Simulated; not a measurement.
# Energy of Na2S along an even scaling of the cell

System: Na2S (3 atoms in the cell).
Method: Kohn-Sham DFT of a periodic cell, LDA, all-electron LAPW, scalar-relativistic, no spin polarisation.

The 7 runs differ only in the geometry, by an even scaling of the cell at fixed fractional positions. The structure derives from an entry of the Crystallography Open Database.

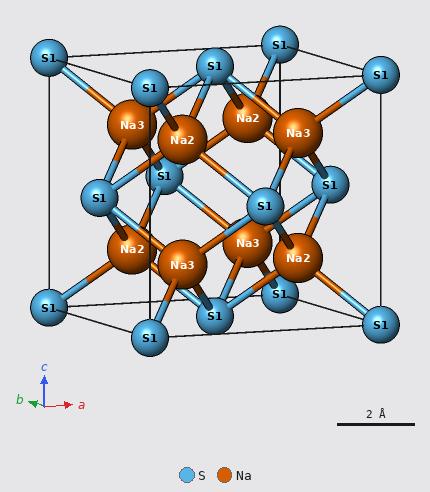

Figure 1. The structure of run 4 (ball-and-stick view of the cell 4 times as large as that of the calculation, set on its symmetry axes, seen slightly off an axis; atoms are numbered from 1 in the order of the input).

## Input of run 4
```yaml
crystal:
  lattice:
    - [0.0, 3.2735, 3.2735]
    - [3.2735, 0.0, 3.2735]
    - [3.2735, 3.2735, 0.0]
  atoms:
    - { symbol: S, position: [0.0, 0.0, 0.0] }
    - { symbol: Na, position: [0.75, 0.75, 0.75] }
    - { symbol: Na, position: [0.25, 0.25, 0.25] }
kpoints:
  mp_grid: { grid: [7, 7, 7] }
scf:
  occupations: { method: fermi_dirac, width: 0.05 }
hamiltonian:
  xc: lda
  pseudopotentials: { kind: all_electron, lapw: { basis_error: 0.002 } }
output:
  forces: true
  stress: true
  eigenvalues: true
```

Command:
```bash
dft run input.yaml --threads 2 --pin off --max-ram 8192MiB --backend cpu --events-out ev --progress --plain --runs-dir out
```

Run 3 differs from it as follows:
```diff
-    - [0.0, 3.2735, 3.2735]
-    - [3.2735, 0.0, 3.2735]
-    - [3.2735, 3.2735, 0.0]
+    - [0.0, 3.2515295394, 3.2515295394]
+    - [3.2515295394, 0.0, 3.2515295394]
+    - [3.2515295394, 3.2515295394, 0.0]
```

## Results, with one run withheld

| run | volume per atom (Å³) | free energy per atom, from the lowest run given (meV) | pressure (GPa) | gap on the mesh (eV) |
| --- | --- | --- | --- | --- |
| 1 | 21.982 | 0.00 | −0.44 | 2.44 |
| 2 | 22.450 | 2.25 | −1.08 | 2.37 |
| 3 | 22.918 | ? | ? | ? |
| 4 | 23.385 | 11.82 | −2.15 | 2.24 |
| 5 | 23.853 | 18.77 | −2.60 | 2.18 |
| 6 | 24.321 | 26.97 | −3.00 | 2.12 |
| 7 | 24.789 | 36.27 | −3.36 | 2.06 |

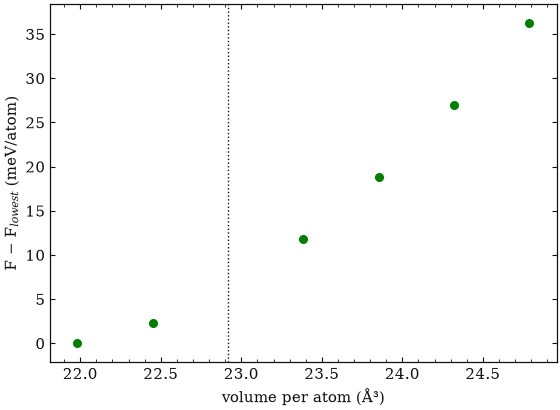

Figure 2. Free energy per atom of the runs given; the dotted line marks run 3.

Estimate the energy of run 3 from the others.

A cubic polynomial in V^(−2/3) (the Birch–Murnaghan form), fitted to the 6 runs given, misses them by under 0.01 meV per atom. With x = V^(−2/3) − 0.12213 Å⁻², it reads F = 12.422 − 3948 x + 3.0027e+05 x² + 4.7137e+05 x³ (meV per atom). At run 3 it gives 6.26 meV per atom, and the run itself gives 6.26. The slope of the fit gives a pressure −dF/dV of −1.65 GPa there, and the run prints −1.64 GPa. The fit has no minimum inside this range. The gap on the mesh goes, without turning, from 2.44 eV in run 1 to 2.06 eV in run 7; run 3 has 2.30 eV. These are gaps of this functional on this mesh, which can miss the band edges; they aren't the measured gap.

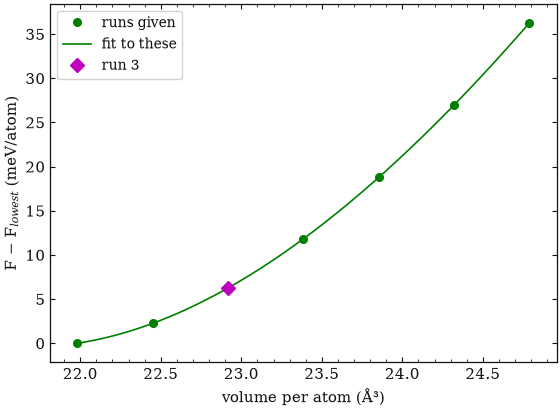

Figure 3. The fit and the withheld run.

## Output, shortened to warnings, some set-up lines, iterations and results (run 3)
```
Basis set: ecut = 145.73371666982618 eV, 283 PW (Γ), exchange–correlation at level 2
Symmetry: 48 space group operations
k-points: 20 of 343
Initial density: superposition of atomic densities (chi_scale 0.1, normalization cell, long waves kept (reshape's long-wave potential 0.00 eV rms))
[...]
SCF iter   1: F=—  HF=-19635.005688 eV  |F-HF|=—  |Δ(HF+E_count)|=         —  Δρ=3.25e-2  dr2=1.96e0  ethr=6.13e-3  ⟨swp⟩=2.0  Hψ=2590  notcnv=0
SCF iter   2: F=—  HF=-19634.256979 eV  |F-HF|=—  |Δ(HF+E_count)|=   7.49e-1  Δρ=6.82e-3  dr2=2.44e-2  ethr=7.61e-5  ⟨swp⟩=2.0  Hψ=2054  notcnv=0
SCF iter   3: F=—  HF=-19634.181197 eV  |F-HF|=—  |Δ(HF+E_count)|=   7.58e-2  Δρ=4.19e-3  dr2=2.98e-2  ethr=7.61e-5  ⟨swp⟩=3.0  Hψ=1256  notcnv=0
SCF iter   4: F=—  HF=-19634.175640 eV  |F-HF|=—  |Δ(HF+E_count)|=   5.56e-3  Δρ=4.95e-4  dr2=2.68e-4  ethr=7.61e-5  ⟨swp⟩=2.0  Hψ=1164  notcnv=0
SCF iter   5: F=—  HF=-19634.175641 eV  |F-HF|=—  |Δ(HF+E_count)|=   1.82e-6  Δρ=7.76e-5  dr2=4.27e-6  ethr=8.36e-7  ⟨swp⟩=2.0  Hψ=1120  notcnv=0
SCF iter   6: F=—  HF=-19634.175643 eV  |F-HF|=—  |Δ(HF+E_count)|=   1.11e-6  Δρ=2.00e-5  dr2=3.53e-7  ethr=1.33e-8  ⟨swp⟩=2.8  Hψ=1136  notcnv=0
SCF iter   7: F=-19634.175643 eV  HF=-19634.175643 eV  |F-HF|=7.07e-9  |Δ(HF+E_count)|=   3.38e-7  Δρ=2.48e-6  dr2=1.01e-8  ethr=1.10e-9  ⟨swp⟩=3.0  Hψ=1147  notcnv=0
SCF 1 converged in 7 iterations: F = -19634.175643 eV  dr2 = 1.01e-8
SCF converged after 7 iterations
Free energy (F): -19634.175643 eV
Harris-Foulkes:  -19634.175643 eV  (|F-HF|=7.07e-9)
Internal energy: -19634.175643 eV  (E = F + TS)
E sigma→0 (E₀):  -19634.175643 eV
Fermi energy:    3.211620 eV
--- Per-component energies (eV) ---
  E_band       = -1714.880439
  E_kinetic    = 19664.295092
  E_xc         = -1407.098987
  E_electrostatic = -37891.371748  (all electrons and nuclei)
  E_smearing   = -0.000000  (= −TS)
  E_closure    = 0.000000  (closes the sum)
  E_atoms      = -19623.295435  (free atoms, spherical and without spin; not in F)
  Σ components = -19634.175643   (vs F -19634.175643, Δ=0.00e0)
  Basis errors (estimates in eV, not in F): energy 7.3e-4 per atom: plane waves 6.8e-4 (3.9e-4 summed), levels above the bands 3.4e-59, relativity 9.2e-10, radial functions 5.5e-5, core shells 6.9e-14; eigenvalues (radial functions only) 2.3e-5; not estimated: angular momenta, meshes, grids; target …
--- Forces (eV/Å), atoms counted from 1 ---
  atom   1  S     -0.00000000     0.00000000     0.00000000
  atom   2  Na    -0.00000000    -0.00000000    -0.00000000
  atom   3  Na     0.00000000     0.00000000     0.00000000
  max |Σ_I F_I| component: 2.89e-18 eV/Å
--- Stress (GPa, compression-positive) ---
       -1.644553      -0.000000      -0.000000
       -0.000000      -1.644553       0.000000
       -0.000000       0.000000      -1.644553
  P = ⅓ Tr σ = -1.6446 GPa (-16.446 kbar)
```

Cost: 7 timed runs behind this (LDA single point; inputs of 3 atoms) took 1.6 to 2.2 s of wall time each (median 1.9 s), on 2 threads of AMD EPYC 7R43 (Zen 3). The hosts were shared, so the times are rough. The program was a development build.
